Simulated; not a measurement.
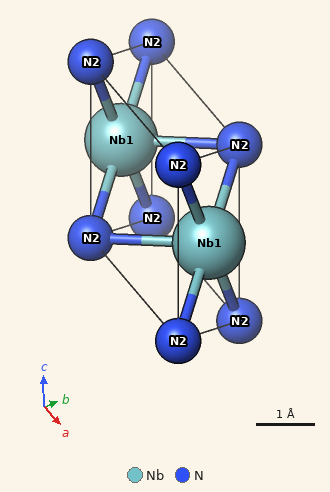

**Figure 1.** The structure (ball-and-stick view of the reduced cell, seen slightly off an axis; atoms are numbered from 1 in the order of the input). An atom can appear more than once, as a periodic image.

## Single-point calculation of NbN

The run: single-point calculation of NbN (2 atoms in the cell). Method and program: DFT PBEsol, scalar-relativistic, plane waves, PAW, no spin polarisation.

The structure derives from an entry of the Crystallography Open Database. It belongs to a series of runs on one base structure; here: band edges of the strained film's bulk. Figures and captions count atoms from 1; the log counts them from 0 in places.

### The input
```yaml
crystal:
  lattice:
    - [3.0940770555, -2.597e-06, -0.0040088114]
    - [-2.597e-06, 3.0940770555, -0.0040088114]
    - [1.544195716, 1.544195716, 2.1871483468]
  atoms:
    - { symbol: Nb, position: [0.5, 0.5, 0.0] }
    - { symbol: "N", position: [0.0, 0.0, 0.0] }
basis:
  ecutwfc: 420
kpoints:
  mp_grid: { grid: [11, 11, 16] }
hamiltonian:
  xc: pbesol
scf:
  occupations: { method: gaussian, width: 0.1 }
output:
  forces: true
  stress: true
  eigenvalues: true
```

Hardware: 2 threads of Intel Xeon @ 2.50GHz (Skylake/Cascade Lake), 32 GiB of memory available, shared host.

Launch command:
```bash
dft run input.yaml --threads 2 --pin off --max-ram 5120MiB --backend cpu --events-out ev --progress --plain --runs-dir out
```

### Log
```
Engine: dft, x86_64-unknown-linux-gnu
Pseudopotentials: kind: paw
Pseudopotential: Nb, paw, valence charge 13, recommended cutoff 420 eV (normal), Nb.paw
Pseudopotential: N, paw, valence charge 5, recommended cutoff 420 eV (normal), N.paw
Functional definition: PBEsol
  exchange = pbesol_x
  correlation = pbesol_c
Crystal: 2 atoms, lattice volume = 20.977 Å³
Basis set: ecut = 420 eV, 411 PW (Γ), exchange–correlation on 48×48×48 points (8 copies of the dense FFT grid, shifted against one another)
Bands: 13, of which v1, the nominal top of the filled ones, is band 9 counted from 1 (8 counted from 0)
Symmetry: 4 space group operations
Space group: C2/m (ITA 12), of the structure as read, at distance tolerance 2.8e-5 Å
k-points: 534 of 1936
Non-local potential: Nb, projectors of the file, l = 0: 3, l = 1: 2, l = 2: 2, l = 3: 1
Non-local potential: N, projectors of the file, l = 0: 2, l = 1: 2, l = 2: 1
PAW form: soft (Blöchl's): semilocal exchange-correlation on the pseudo side does not see the compensation charge
PAW frozen core: Nb, regenerated for the run's functional, and the local potential with it (the file was generated under x = pbe(κ = 0.804, μ = 0.2195149727645171), c = pbe(β = 0.06672455060314922))
PAW frozen core: N, regenerated for the run's functional, and the local potential with it (the file was generated under x = pbe(κ = 0.804, μ = 0.2195149727645171), c = pbe(β = 0.06672455060314922))
PAW one-centre angular grid: Nb, 590 points (default); XC on 64 Gauss nodes
PAW one-centre angular grid: N, 110 points (default); XC on 64 Gauss nodes
Initial density: superposition of atomic densities (neutral atoms: chi_scale 0, normalization atom), corrected by the library's trained network
Initial wavefunctions: pseudopotential atomic-orbital guess
Functional: x = pbesol(κ = 0.804, μ = 0.12345679012345678), c = pbesol(β = 0.046)
SCF iter   1: F=—  HF=-4876.257829 eV  |F-HF|=—  |Δ(HF+E_count)|=         —  Δρ=1.16e-2  dr2=2.69e-2  ethr=1.77e-3  ⟨swp⟩=5.1  Hψ=81337  notcnv=0  defer=44
automatic band count: the SCF goes on with 17 bands, as 13 were too few: the levels above may hold too much charge
preconditioner: auto → none  [metal: Δε(μ)=0.006 eV  Ē_g=15.076 eV  σ=0.100 eV  W_gap=0.03  n_scr=8 (ndim 8)  ℏωp=25.6 eV  f_vac=0.000  D(μ)=1.01/eV (n_scr^D=14)  sad-step TF]
SCF iter   2: F=—  HF=-4876.253714 eV  |F-HF|=—  |Δ(HF+E_count)|=   4.12e-3  Δρ=7.42e-3  dr2=1.20e-2  ethr=1.49e-4  ⟨swp⟩=1.0  Hψ=13350  notcnv=0  defer=44
SCF iter   3: F=—  HF=-4876.250824 eV  |F-HF|=—  |Δ(HF+E_count)|=   2.89e-3  Δρ=7.56e-4  dr2=7.05e-5  ethr=6.69e-5  ⟨swp⟩=2.1  Hψ=9374  notcnv=0  defer=45
SCF iter   4: F=—  HF=-4876.250801 eV  |F-HF|=—  |Δ(HF+E_count)|=   2.29e-5  Δρ=1.18e-4  dr2=2.61e-6  ethr=3.92e-7  ⟨swp⟩=2.1  Hψ=11969  notcnv=0  defer=45
iter 5 did not close the SCF: its close was put off for the readings that it lacked (scf_convergence_deferred on its scf_iter line)
SCF iter   5: F=-4876.250801 eV  HF=-4876.250801 eV  |F-HF|=1.18e-8  |Δ(HF+E_count)|=   3.72e-7  Δρ=1.25e-5  dr2=1.86e-8  ethr=1.45e-8  ⟨swp⟩=2.6  Hψ=10719  notcnv=0  defer=45
SCF iter   6: F=-4876.250801 eV  HF=-4876.250801 eV  |F-HF|=7.82e-11  |Δ(HF+E_count)|=   3.80e-9  Δρ=1.12e-6  dr2=4.98e-11  ethr=1.03e-10  ⟨swp⟩=5.1  Hψ=38098  notcnv=0
SCF 1 converged in 6 iterations: F = -4876.250801 eV  dr2 = 4.98e-11
  greatest PAW one-centre occupation: 0.998 electrons in one spin orbital (limit 2), on the Nb atom at site 0 (counted from 0), in its partial waves of l = 0
SCF converged after 6 iterations
Free energy (F): -4876.250801 eV
Harris-Foulkes:  -4876.250801 eV  (|F-HF|=7.82e-11)
Internal energy: -4876.245880 eV  (E = F + TS)
E sigma→0 (E₀):  -4876.248341 eV
Entropy (-TS):   -0.004921 eV (-2.460 meV/atom)
Fermi energy:    20.688535 eV
--- Per-component energies (eV) ---
  E_band       = -7.635122
  E_kinetic    = 528.942810
  E_local      = -715.313157  (includes V_loc(G=0)·N_el)
  E_nonlocal   = 165.570650
  E_hartree    = 215.632223
  E_xc         = -235.834417
  E_vxc        = -291.007519  (∫ρ·V_xc dr)
  E_paw        = -3139.680311  (= ΣΔE_a)
  E_vpaw       = -127.092356  (= ΣTr[D̂ρ^β])
  E_aug_tail   = 0.000096  (compensation charges beyond the density's cutoff)
  E_ewald      = -1695.780583
  E_core_change = 0.216808  (= ΣΔE_core)
  E_smearing   = -0.004921  (= −TS)
  E_closure    = -0.000000  (closes the sum)
  Σ components = -4876.250801   (vs F -4876.250801, Δ=0.00e0)
--- Forces (eV/Å), atoms counted from 1 ---
  atom   1  Nb     0.00000000     0.00000000     0.00000000
  atom   2  N     -0.00000000    -0.00000000    -0.00000000
  max |Σ_I F_I| component: 5.92e-30 eV/Å
--- Stress (GPa, compression-positive) ---
        0.792856       0.062051      -0.011125
        0.062051       0.792856      -0.011125
       -0.011125      -0.011125      -0.005133
  P = ⅓ Tr σ = 0.5269 GPa (5.269 kbar)
--- Band table (eV; the first three rows and the last of 534) ---
  k-point 0: bands = ["-35.5527", "-11.2373", "-11.2340", "-11.2299", "3.0727", "17.3383", "17.3529", "17.3598", "18.6202", "18.6567", "18.6761", "20.5333", "20.5500", "24.0103", "29.9853", "43.5533", "43.5618"]
  k-point 1: bands = ["-35.5454", "-11.2756", "-11.2493", "-11.2477", "3.1885", "16.4477", "17.0654", "17.0662", "18.4624", "19.1305", "19.1333", "20.6071", "21.3725", "24.3513", "30.3375", "42.4286", "42.4311"]
  k-point 2: bands = ["-35.5248", "-11.3958", "-11.2885", "-11.2867", "3.4923", "15.0200", "16.6679", "16.6689", "18.0086", "20.0628", "20.0650", "20.7734", "22.4730", "25.5008", "31.3145", "40.5296", "40.5323"]
  k-point 533: bands = ["-35.3600", "-12.1449", "-11.5995", "-11.5970", "3.8140", "14.9324", "15.3738", "16.4036", "16.9749", "22.5873", "23.4933", "23.5882", "24.9370", "30.2462", "30.4539", "36.8567", "37.3058"]
```

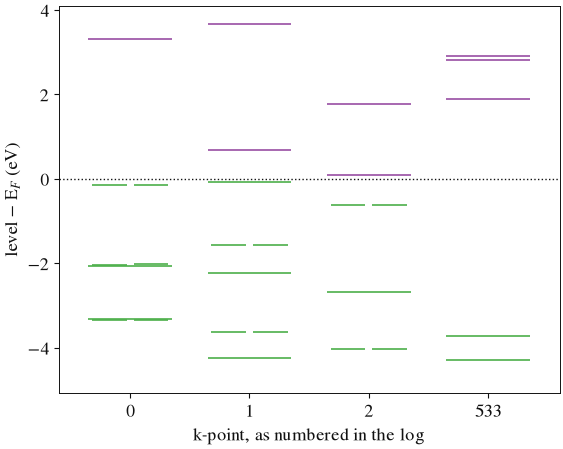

**Figure 2.** Kohn–Sham levels near the Fermi level (dotted) at the few k-points that the log prints; levels within 0.02 eV of each other stand side by side. The system is metallic on the full mesh.

### Key numbers

```json
{"quantity": "outcome", "value": "converged"}
{"quantity": "space group (tolerance 0.01 Å)", "value": "Immm (71)"}
{"quantity": "electrons treated", "value": "18"}
{"quantity": "free energy", "value": "−4876.2508 eV"}
{"quantity": "Fermi energy", "value": "20.689 eV"}
{"quantity": "gap on the k-point mesh", "value": "none (metallic)"}
{"quantity": "pressure", "value": "0.53 GPa"}
{"quantity": "largest force (length of the vector)", "value": "under 0.001 eV/Å"}
{"quantity": "wall time", "value": "6 s (CPU time 12 s)"}
{"quantity": "peak memory", "value": "0.51 GiB"}
```
